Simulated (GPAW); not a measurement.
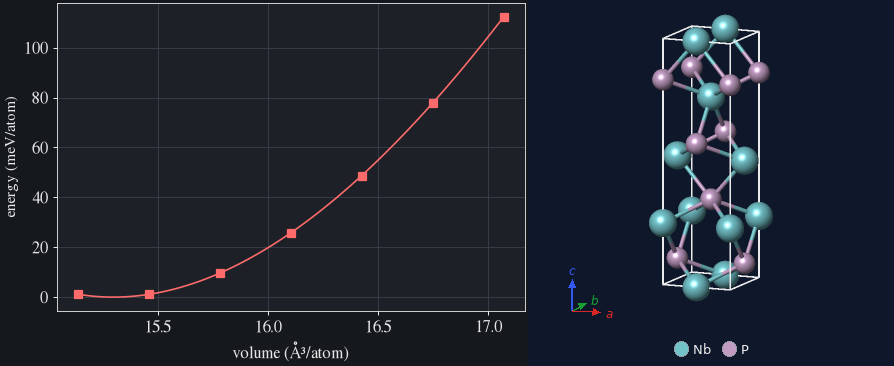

The picture above shows the energy against volume for NbP, space group I4_1md (No. 109). The conventional cell is drawn beside the plot.

The given structure:
```
CELL_PARAMETERS angstrom
-1.67492 1.67492 5.74011
1.67492 -1.67492 5.74011
1.67492 1.67492 -5.74011
ATOMIC_POSITIONS crystal
Nb 0.24988 0.74988 0.50000
Nb 0.49988 0.49988 0.00000
P 0.83275 0.33275 0.50000
P 0.08275 0.08275 0.00000
```

Calculation (GPAW 26.7.0): PAW DFT in plane waves, on a grid or in atomic orbitals, no spin polarisation; energies at scaled volumes of the given cell, shape and fractions fixed, counted from the fit's minimum, third-order Birch-Murnaghan fit. Level: LDA.

| setting | value |
| --- | --- |
| k mesh | 7×7×7 |
| occupations | Fermi–Dirac |
| smearing width | 0.05 eV |
| potentials | GPAW PAW data sets (gpaw data 1.2.1) |
| wave cutoff | 600 eV |
| program settings | basis pw |

Question: How stiff is the solid, and where is its volume at rest?

Answer: A third-order Birch–Murnaghan fit gives V0 = 15.30 Å³/atom, B0 = 214 GPa and B′ = 4.3.

Caveats: shape and atomic fractions are frozen while scaling, which makes layered, chain and framework solids too stiff.

Time and hardware: the LDA equation of state behind this (4 atoms in its input) took 5.5 min of wall time on 4 MPI ranks of Arm Neoverse V2. The host was shared with other jobs.
